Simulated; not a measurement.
# MnRh: energy over volume and magnetic moment

A grid of calculations on MnRh (P4/mmm, No. 123; 2 atoms in the cell), to see where the energy is lowest and how it rises around there.

Method: DFT LDA, scalar-relativistic, plane waves, PAW.

4 further runs of the same task are left out: 4 set aside as unsound or not needed.

### 1 The starting structure

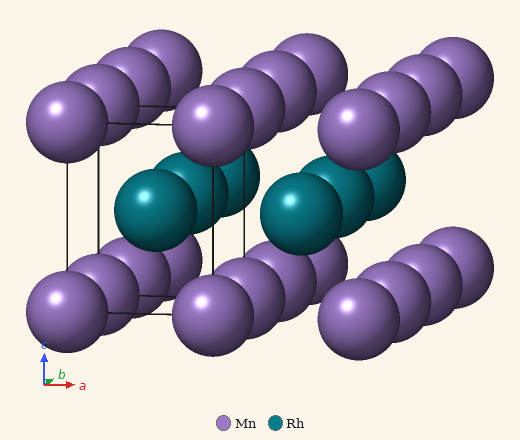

Start, viewed slightly off an axis; manganese light purple, rhodium blue. 2×3×1 cells are drawn. Atoms on the faces are drawn again on the opposite ones.

Coordinates:

```xyz
2
Lattice="2.7789 0.0000 0.0000 0.0000 2.7789 0.0000 0.0000 0.0000 3.5600" Properties=species:S:1:pos:R:3 pbc="T T T"
Mn    0.0000    0.0000    0.0000
Rh    1.3895    1.3895    1.7800
```

Source of the structure: the Crystallography Open Database.

### 2 Quick check of gap, pressure and forces

input.yaml reads:

```yaml
crystal:
  lattice:
    - [2.7789296501, 0.0, 0.0]
    - [0.0, 2.7789296501, 0.0]
    - [0.0, 0.0, 3.56]
  atoms:
    - { symbol: Mn, position: [0.0, 0.0, 0.0], spin: 4.0 }
    - { symbol: Rh, position: [0.5, 0.5, 0.5] }
basis:
  ecutwfc: 520.0
kpoints:
  mp_grid: { grid: [6, 6, 6] }
hamiltonian:
  xc: lda
  pseudopotentials: { kind: paw }
scf:
  occupations: { method: gaussian, width: 0.1 }
  lower_state_search: "off"
output:
  forces: true
  stress: true
  eigenvalues: true
  populations: true
magnetization:
  spin_polarized: true
```

Command:

```sh
$ dft run input.yaml --threads 2 --pin off --max-ram 4096MiB --backend cpu --events-out ev --progress --plain --runs-dir out
```

Standard output, shortened:

```text
Warning: RAYON_NUM_THREADS=2 ignored (pool sized by the plan → 2); use --threads N
[...]
Pseudopotentials: kind: paw
Pseudopotential: Mn, paw, valence charge 15, recommended cutoff 420 eV (normal), Mn.paw
Pseudopotential: Rh, paw, valence charge 17, recommended cutoff 420 eV (normal), Rh.paw
Functional definition: SPW92
[...]
Crystal: 2 atoms, lattice volume = 27.492 Å³
Basis set: ecut = 520 eV, 741 PW (Γ)
Bands: 22, of which v1, the nominal top of the filled ones, is band 16 counted from 1 (15 counted from 0)
Symmetry: 16 space group operations
Space group: P4/mmm (ITA 123), of the structure as read, at distance tolerance 3.0e-5 Å
Magnetic group: BNS 123.339 (UNI 999), of the structure as read, at distance tolerance 3.0e-5 Å
[...]
Free energy (F): -10119.639873 eV
[...]
E sigma→0 (E₀):  -10119.634161 eV
Entropy (-TS):   -0.011425 eV (-5.712 meV/atom)
Fermi energy:    18.559292 eV
[...]
--- Forces (eV/Å), atoms counted from 1 ---
  atom   1  Mn    -0.00000000     0.00000000     0.00000000
  atom   2  Rh     0.00000000    -0.00000000    -0.00000000
[...]
--- Stress (GPa, compression-positive) ---
      -13.956681      -0.000000       0.000000
       -0.000000     -13.956681      -0.000000
        0.000000      -0.000000     -20.684179
  P = ⅓ Tr σ = -16.1992 GPa (-161.992 kbar)
--- Band table (eV; the first three rows and the last of 80) ---
[... band rows left out ...]
[...]
--- Löwdin populations: 2 sites ---
  site symbol       q [e]    m [muB]
     0     Mn     14.5458     3.2030
     1     Rh     17.1717     0.1185
  spilling = 0.008828 (of n_electrons = 32.000000)
```

It took 5.7 s on 2 threads of Arm Neoverse N1, shared host; peak memory 0.33 GiB.

By site:

```tsv
atom	moment in the atom's sphere (μB)	Löwdin electrons
Mn1	3.06	14.55
Rh2	0.14	17.17
```

The Löwdin counts miss 0.28 of the 32 electrons, which the atomic orbitals do not span, so they are no charges.

From the probe: pressure -16.2 GPa, largest force 0.00 eV/Å, gap on this mesh none (metal). Stress or forces are large, so a loose relaxation on a coarse mesh comes first.

### 3 Rough relaxation on the coarse mesh

input.yaml reads:

```yaml
crystal:
  lattice:
    - [2.7789296501, 0.0, 0.0]
    - [0.0, 2.7789296501, 0.0]
    - [0.0, 0.0, 3.56]
  atoms:
    - { symbol: Mn, position: [0.0, 0.0, 0.0], spin: 3.36 }
    - { symbol: Rh, position: [0.5, 0.5, 0.5], spin: 0.16 }
basis:
  ecutwfc: 520.0
kpoints:
  mp_grid: { grid: [8, 8, 6] }
hamiltonian:
  xc: lda
  pseudopotentials: { kind: paw }
scf:
  occupations: { method: gaussian, width: 0.1 }
output:
  forces: true
  stress: true
  eigenvalues: true
  populations: true
magnetization:
  spin_polarized: true
relax:
  adjacent_minimum: "off"
  f_tol: 0.05
  max_steps: 80
  cell: { stress_tol: 0.5 }
```

Command:

```sh
$ dft run input.yaml --threads 2 --pin off --max-ram 4096MiB --backend cpu --events-out ev --progress --plain --runs-dir out
```

Standard output:

```text
Warning: RAYON_NUM_THREADS=2 ignored (pool sized by the plan → 2); use --threads N
Engine: dft, aarch64-unknown-linux-gnu
[... 4 set-up lines as earlier in the session ...]
  exchange = slater_x
  correlation = pw_c
Crystal: 2 atoms, lattice volume = 27.492 Å³
Basis set: ecut = 520 eV, 741 PW (Γ)
Bands: 22, of which v1, the nominal top of the filled ones, is band 16 counted from 1 (15 counted from 0)
[... 2 set-up lines as earlier in the session ...]
Magnetic group: BNS 123.339 (UNI 999), of the structure as read, at distance tolerance 3.0e-5 Å
k-points: 60 of 384
Non-local potential: Mn, projectors of the file, l = 0: 3, l = 1: 2, l = 2: 3, l = 3: 1
Non-local potential: Rh, projectors of the file, l = 0: 3, l = 1: 2, l = 2: 2, l = 3: 1
PAW form: soft (Blöchl's): semilocal exchange-correlation on the pseudo side does not see the compensation charge
PAW frozen core: Mn, regenerated for the run's functional, and the local potential with it (the file was generated under x = pbe(κ = 0.804, μ = 0.2195149727645171), c = pbe(β = 0.06672455060314922))
PAW frozen core: Rh, regenerated for the run's functional, and the local potential with it (the file was generated under x = pbe(κ = 0.804, μ = 0.2195149727645171), c = pbe(β = 0.06672455060314922))
PAW one-centre angular grid: Mn, 590 points (default); XC on 64 Gauss nodes
PAW one-centre angular grid: Rh, 590 points (default); XC on 64 Gauss nodes
Initial density: superposition of atomic densities (chi_scale 0.1, normalization cell)
Starting moments: Σ|m| = 3.52 μB on 2 of 2 sites
Initial wavefunctions: pseudopotential atomic-orbital guess
Functional: x = slater, c = lda
SCF iter   1: F=—  HF=-10120.617038 eV  |F-HF|=—  |Δ(HF+E_count)|=         —  Δρ=6.17e-2 (↑6.17e-2 ↓5.52e-2)  dr2=3.44e0  dr2_m=7.95e-2  M=3.091 μB ∫|m|=3.202 μB  β_m=0.30  ethr=3.10e-3  ⟨swp⟩=4.5  Hψ=9826  notcnv=0
Mixer restart at iter 1: flushing history
preconditioner: auto → none  [metal: Δε(μ)=0.004 eV  Ē_g=7.748 eV  σ=0.100 eV  W_gap=0.02  n_scr=6 (ndim 8)  ℏωp=28.3 eV  f_vac=0.000  D(μ)=2.42/eV (n_scr^D=28)  sad-step TF]
SCF iter   2: F=—  HF=-10119.655765 eV  |F-HF|=—  |Δ(HF+E_count)|=   9.61e-1  Δρ=3.44e-2 (↑3.43e-2 ↓3.44e-2)  dr2=1.33e0  dr2_m=3.22e-2  M=3.149 μB ∫|m|=3.255 μB  β_m=0.48  ethr=3.10e-3  ⟨swp⟩=2.5  Hψ=4844  notcnv=0  defer=139
SCF iter   3: F=—  HF=-10119.665695 eV  |F-HF|=—  |Δ(HF+E_count)|=   9.93e-3  Δρ=2.78e-2 (↑2.78e-2 ↓2.10e-2)  dr2=7.19e-1  dr2_m=5.41e-3  M=3.190 μB ∫|m|=3.277 μB  β_m=0.37  ethr=3.10e-3  ⟨swp⟩=2.8  Hψ=4823  notcnv=0  defer=138
SCF iter   4: F=—  HF=-10119.523720 eV  |F-HF|=—  |Δ(HF+E_count)|=   1.42e-1  Δρ=1.03e-2 (↑1.03e-2 ↓5.85e-3)  dr2=2.58e-2  dr2_m=5.95e-3  M=3.210 μB ∫|m|=3.305 μB  β_m=0.50  ethr=2.25e-3  ⟨swp⟩=2.0  Hψ=4181  notcnv=0  defer=130
SCF iter   5: F=—  HF=-10119.591230 eV  |F-HF|=—  |Δ(HF+E_count)|=         —  Δρ=4.31e-3 (↑4.31e-3 ↓1.54e-3)  dr2=5.73e-3  dr2_m=1.11e-3  M=3.225 μB ∫|m|=3.316 μB  β_m=0.50  ethr=8.05e-5  ⟨swp⟩=2.0  Hψ=4846  notcnv=0  defer=130
Mixer restart at iter 5: flushing history
SCF iter   6: F=—  HF=-10119.602172 eV  |F-HF|=—  |Δ(HF+E_count)|=   1.09e-2  Δρ=3.10e-3 (↑3.10e-3 ↓9.22e-4)  dr2=3.79e-3  dr2_m=4.58e-4  M=3.205 μB ∫|m|=3.295 μB  β_m=0.42  ethr=1.79e-5  ⟨swp⟩=2.0  Hψ=4713  notcnv=0  defer=130
SCF iter   7: F=—  HF=-10119.601363 eV  |F-HF|=—  |Δ(HF+E_count)|=   8.09e-4  Δρ=1.43e-3 (↑1.43e-3 ↓1.04e-3)  dr2=1.39e-3  dr2_m=9.30e-5  M=3.215 μB ∫|m|=3.307 μB  β_m=0.45  ethr=1.18e-5  ⟨swp⟩=2.4  Hψ=4446  notcnv=0  defer=129
SCF iter   8: F=—  HF=-10119.603686 eV  |F-HF|=—  |Δ(HF+E_count)|=   2.32e-3  Δρ=8.33e-4 (↑8.33e-4 ↓4.67e-4)  dr2=3.21e-4  dr2_m=2.96e-5  M=3.214 μB ∫|m|=3.305 μB  β_m=0.54  ethr=4.35e-6  ⟨swp⟩=1.4  Hψ=3069  notcnv=0  defer=129
SCF iter   9: F=—  HF=-10119.604542 eV  |F-HF|=—  |Δ(HF+E_count)|=   8.56e-4  Δρ=8.13e-4 (↑8.13e-4 ↓3.63e-4)  dr2=6.02e-5  dr2_m=7.91e-5  M=3.203 μB ∫|m|=3.295 μB  β_m=0.50  ethr=1.00e-6  ⟨swp⟩=2.0  Hψ=4173  notcnv=0  defer=129
SCF iter  10: F=—  HF=-10119.604516 eV  |F-HF|=—  |Δ(HF+E_count)|=   2.55e-5  Δρ=4.05e-4 (↑4.05e-4 ↓1.76e-4)  dr2=1.56e-5  dr2_m=1.93e-5  M=3.204 μB ∫|m|=3.296 μB  β_m=0.71  ethr=1.88e-7  ⟨swp⟩=1.1  Hψ=2706  notcnv=0  defer=129
SCF iter  11: F=—  HF=-10119.604508 eV  |F-HF|=—  |Δ(HF+E_count)|=   8.02e-6  Δρ=9.47e-5 (↑9.47e-5 ↓4.94e-5)  dr2=9.09e-7  dr2_m=1.16e-6  M=3.205 μB ∫|m|=3.296 μB  β_m=0.82  ethr=4.86e-8  ⟨swp⟩=2.7  Hψ=3935  notcnv=0  defer=129
SCF iter  12: F=—  HF=-10119.604508 eV  |F-HF|=—  |Δ(HF+E_count)|=   4.92e-7  Δρ=1.36e-5 (↑1.36e-5 ↓3.81e-6)  dr2=7.29e-8  dr2_m=7.92e-9  M=3.205 μB ∫|m|=3.296 μB  β_m=0.78  ethr=2.84e-9  ⟨swp⟩=2.2  Hψ=3677  notcnv=0  defer=129
SCF iter  13: F=-10119.604508 eV  HF=-10119.604508 eV  |F-HF|=3.70e-8  |Δ(HF+E_count)|=  1.89e-10  Δρ=5.79e-6 (↑4.19e-6 ↓5.79e-6)  dr2=3.95e-8  dr2_m=3.89e-10  M=3.205 μB ∫|m|=3.297 μB  ethr=2.28e-10  ⟨swp⟩=5.8  Hψ=9779  notcnv=0
SCF 1 converged in 13 iterations: F = -10119.604508 eV  dr2 = 3.95e-8
relax step   1: F+E_penalty+E_count = -10119.60450776 eV  Δ(F+E_penalty+E_count) = +0.000e0 eV  max|allowed force component| = 1.041e-28 eV/Å  Δτ_max = 0.0000 Å  P = -16.446 GPa  Ω = 27.492 Å³  (13 SCF iters, dr2 threshold 1.00e-7 eV, accepted)
[... from here on, the SCF cycles and remarks between the steps are left out ...]
relax step   2: F+E_penalty+E_count = -10119.81232619 eV  Δ(F+E_penalty+E_count) = -2.078e-1 eV  max|allowed force component| = 2.051e-29 eV/Å  Δτ_max = 0.0000 Å  P = -10.467 GPa  Ω = 24.881 Å³  energy of the carried Pulay correction = +3.548e-4 eV  (12 SCF iters, dr2 threshold 2.00e-7 eV, accepted)
relax step   3: F+E_penalty+E_count = -10119.83321114 eV  Δ(F+E_penalty+E_count) = -2.088e-2 eV  max|allowed force component| = 4.733e-30 eV/Å  Δτ_max = 0.0000 Å  P = +19.677 GPa  Ω = 22.214 Å³  energy of the carried Pulay correction = +7.597e-4 eV  (19 SCF iters, dr2 threshold 2.00e-7 eV, accepted)
relax step   4: F+E_penalty+E_count = -10119.95738090 eV  Δ(F+E_penalty+E_count) = -1.242e-1 eV  max|allowed force component| = 3.648e-30 eV/Å  Δτ_max = 0.0000 Å  P = +3.625 GPa  Ω = 23.438 Å³  energy of the carried Pulay correction = +5.712e-4 eV  (13 SCF iters, dr2 threshold 2.00e-7 eV, accepted)
relax step   5: F+E_penalty+E_count = -10119.98729369 eV  Δ(F+E_penalty+E_count) = -2.991e-2 eV  max|allowed force component| = 1.814e-29 eV/Å  Δτ_max = 0.0000 Å  P = -0.614 GPa  Ω = 23.658 Å³  energy of the carried Pulay correction = +5.400e-4 eV  (13 SCF iters, dr2 threshold 2.00e-7 eV, accepted)
relax step   6: F+E_penalty+E_count = -10119.99123395 eV  Δ(F+E_penalty+E_count) = -3.940e-3 eV  max|allowed force component| = 7.938e-30 eV/Å  Δτ_max = 0.0000 Å  P = +0.586 GPa  Ω = 23.536 Å³  energy of the carried Pulay correction = +5.598e-4 eV  (11 SCF iters, dr2 threshold 2.00e-7 eV, accepted)
relax step   7: F+E_penalty+E_count = -10119.99181038 eV  Δ(F+E_penalty+E_count) = -5.764e-4 eV  max|allowed force component| = 1.519e-29 eV/Å  Δτ_max = 0.0000 Å  P = -0.077 GPa  Ω = 23.589 Å³  energy of the carried Pulay correction = +5.514e-4 eV  (8 SCF iters, dr2 threshold 2.00e-7 eV, accepted)
relax step   8: F+E_penalty+E_count = -10119.99141907 eV  Δ(F+E_penalty+E_count) = +3.913e-4 eV  max|allowed force component| = 6.311e-30 eV/Å  Δτ_max = 0.0000 Å  P = -0.081 GPa  Ω = 23.589 Å³  stress off target by 1.30e-1 GPa  SCF on the basis re-selected at this cell (its energy is not comparable with the rows above)  (10 SCF iters)
basis re-selected at this cell: Δ(F+E_penalty+E_count) = +3.913e-4 eV, ΔP = -0.004 GPa vs the last step (what re-selecting the basis moved, of the pressure what is left beyond the Pulay correction that the steps carried, after the strain that the cell walked since its last selection, with what the two solves' SCF thresholds leave and, on support functions, any second-order correction that the steps lacked; it is no measure of the basis error at this ecutwfc). The dense FFT grid was sized anew with the basis: this SCF ran on 20×20×27 points, the steps before it on 24×24×27, so part of this shift can come from that change (see relax.cell in the input reference). This SCF's stress stands 1.30e-1 GPa from its target on what of the cell is left free (relax.cell.stress_tol is 5.00e-1 GPa) and its largest allowed force component is 6.31e-30 eV/Å (relax.f_tol is 5.00e-2 eV/Å): within both
SCF converged after 10 iterations
Magnetization: -0.7733 μB (15.6134 up, 16.3866 down)
Absolute magnetization: 0.9538 μB (∫|ρ↑−ρ↓|, with the PAW one-centre terms)
Spin contamination: 0.0328 ħ² per cell (⟨S²⟩ above its minimum at these occupations)
Per-site moments (μB) at R_I (Å): [(-0.8324528182377348, 1.0519253382238494), (0.07394560294524193, 1.0519253382238494)]
Free energy (F): -10119.991419 eV
Harris-Foulkes:  -10119.991419 eV  (|F-HF|=1.47e-9)
Internal energy: -10119.980935 eV  (E = F + TS)
E sigma→0 (E₀):  -10119.986177 eV
Entropy (-TS):   -0.010484 eV (-5.242 meV/atom)
Fermi energy:    22.321407 eV
--- Per-component energies (eV) ---
  E_band       = -217.754404
  E_kinetic    = 884.835319
  E_local      = -3053.307211  (includes V_loc(G=0)·N_el)
  E_nonlocal   = 601.651173
  E_hartree    = 1172.563789
  E_xc         = -337.045272
  E_vxc        = -428.062803  (∫ρ·V_xc dr)
  E_paw        = -4703.205207  (= ΣΔE_a)
  E_vpaw       = -567.998489  (= ΣTr[D̂ρ^β])
  E_aug_tail   = 0.000374  (compensation charges beyond the density's cutoff)
  E_ewald      = -4686.480336
  E_core_change = 1.006435  (= ΣΔE_core)
  E_smearing   = -0.010484  (= −TS)
  E_closure    = 0.000000  (closes the sum)
  Σ components = -10119.991419   (vs F -10119.991419, Δ=0.00e0)
--- Forces (eV/Å), atoms counted from 1 ---
  atom   1  Mn     0.00000000     0.00000000     0.00000000
  atom   2  Rh     0.00000000    -0.00000000     0.00000000
  max |Σ_I F_I| component: 1.30e-29 eV/Å
--- Stress (GPa, compression-positive) ---
       -0.129636       0.000000       0.000000
        0.000000      -0.129636      -0.000000
        0.000000      -0.000000       0.016552
  P = ⅓ Tr σ = -0.0809 GPa (-0.809 kbar)
--- Band table (eV; the first three rows and the last of 120) ---
  k-point 0 ↑: bands = ["-56.6359", "-55.8252", "-25.2259", "-24.8593", "-24.8593", "-24.3238", "-24.2165", "-24.2165", "13.8101", "16.1087", "16.2861", "19.9019", "19.9019", "20.7705", "21.9324", "22.5773", "23.8952", "24.1540", "24.1540", "25.8348", "35.3765", "36.6067"]
  k-point 1 ↑: bands = ["-56.6324", "-55.8288", "-25.1821", "-24.8496", "-24.8496", "-24.3762", "-24.2268", "-24.2268", "14.1987", "16.2969", "16.3922", "20.0558", "20.0558", "20.5750", "21.9998", "22.3225", "23.7796", "23.7796", "23.8106", "24.5312", "36.8613", "37.3979"]
  k-point 2 ↑: bands = ["-56.6253", "-55.8361", "-25.0716", "-24.8292", "-24.8292", "-24.5040", "-24.2483", "-24.2483", "15.1846", "16.6344", "16.7605", "20.1593", "20.4625", "20.4625", "21.4254", "22.1571", "22.5382", "22.9754", "22.9754", "23.6192", "39.2229", "39.4271"]
  k-point 59 ↓: bands = ["-56.6628", "-56.4322", "-25.9208", "-25.9208", "-25.8593", "-24.7582", "-24.7582", "-24.4156", "16.2989", "17.8168", "17.8168", "18.7135", "19.8789", "19.8789", "21.2452", "21.8236", "23.5957", "23.8393", "31.9005", "31.9005", "32.4131", "32.4131"]
--- Relaxed structure (7 steps of the walk, 7 accepted, 1 SCFs on fresh bases) ---
  F+E_penalty+E_count = -10119.99141907 eV   max|allowed force component| = 6.311e-30 eV/Å   (the final SCF, on the basis selected at the relaxed cell)
  cell:  # Å, volume = 23.5888 Å³
    - [2.5650672102870202, -8.86651612360503e-34, -3.568772739751025e-33]
    - [5.319909674163019e-34, 2.5650672102870207, 2.039298708429157e-33]
    - [-3.407585082144636e-33, 2.6124818963108877e-33, 3.5851568901468567]
  atoms:
    - { symbol: Mn, position: [2.9806663756506547e-34, -7.822163304718247e-35, 1.6868839226863374e-36] }
    - { symbol: Rh, position: [0.5, 0.49999999999999994, 0.49999999999999994] }
--- Löwdin populations: 2 sites ---
  site symbol       q [e]    m [muB]
     0     Mn     14.7535    -0.8662
     1     Rh     16.9705     0.0826
  spilling = 0.008625 (of n_electrons = 32.000000)
```

Run time: 61 s. Hardware: 2 threads of Arm Neoverse N1, shared host; peak memory 0.39 GiB.

The steps of the relaxation:

| step | energy from step 1 (eV/cell) | largest force component (eV/Å) | pressure (GPa) | volume (Å³) |
| --- | --- | --- | --- | --- |
| 1 | 0.0000 | 0.0000 | -16.45 | 27.49 |
| 2 | -0.2078 | 0.0000 | -10.47 | 24.88 |
| 3 | -0.2287 | 0.0000 | 19.68 | 22.21 |
| 4 | -0.3529 | 0.0000 | 3.62 | 23.44 |
| 5 | -0.3828 | 0.0000 | -0.61 | 23.66 |
| 6 | -0.3867 | 0.0000 | 0.59 | 23.54 |
| 7 | -0.3873 | 0.0000 | -0.08 | 23.59 |
| 8 | -0.3869 | 0.0000 | -0.08 | 23.59 |

Step 1 is the start. Step 8 repeats the geometry before it on a plane-wave basis chosen anew for that cell, so its energy need not be comparable with the rows above.

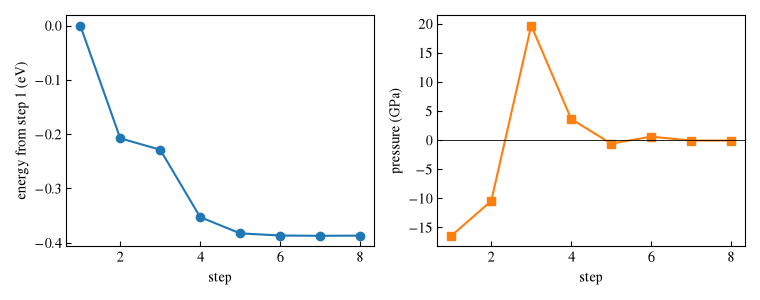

Energy and pressure along the relaxation.

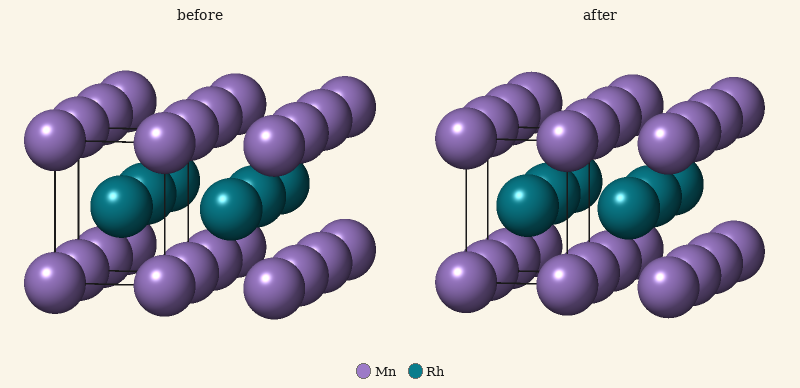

The structure before (left) and after (right) the relaxation, drawn at the same scale.

|  | before | after | change |
| --- | --- | --- | --- |
| a (Å) | 2.779 | 2.565 | -7.7 % |
| b (Å) | 2.779 | 2.565 | -7.7 % |
| c (Å) | 3.560 | 3.585 | +0.7 % |
| volume (Å³/atom) | 13.75 | 11.79 | -14.2 % |
| shortest distance (Å) | 2.651 | 2.550 | -3.8 % |
| space group (0.01 Å) | P4/mmm | P4/mmm | same |

The run keeps the 16 symmetry operations of the start, so it could not have lowered the symmetry.

By site:

```tsv
atom	moment in the atom's sphere (μB)	Löwdin electrons
Mn1	-0.83	14.75
Rh2	0.07	16.97
```

The Löwdin counts miss 0.28 of the 32 electrons, which the atomic orbitals do not span, so they are no charges.

(Continued in part 2 of 4.)
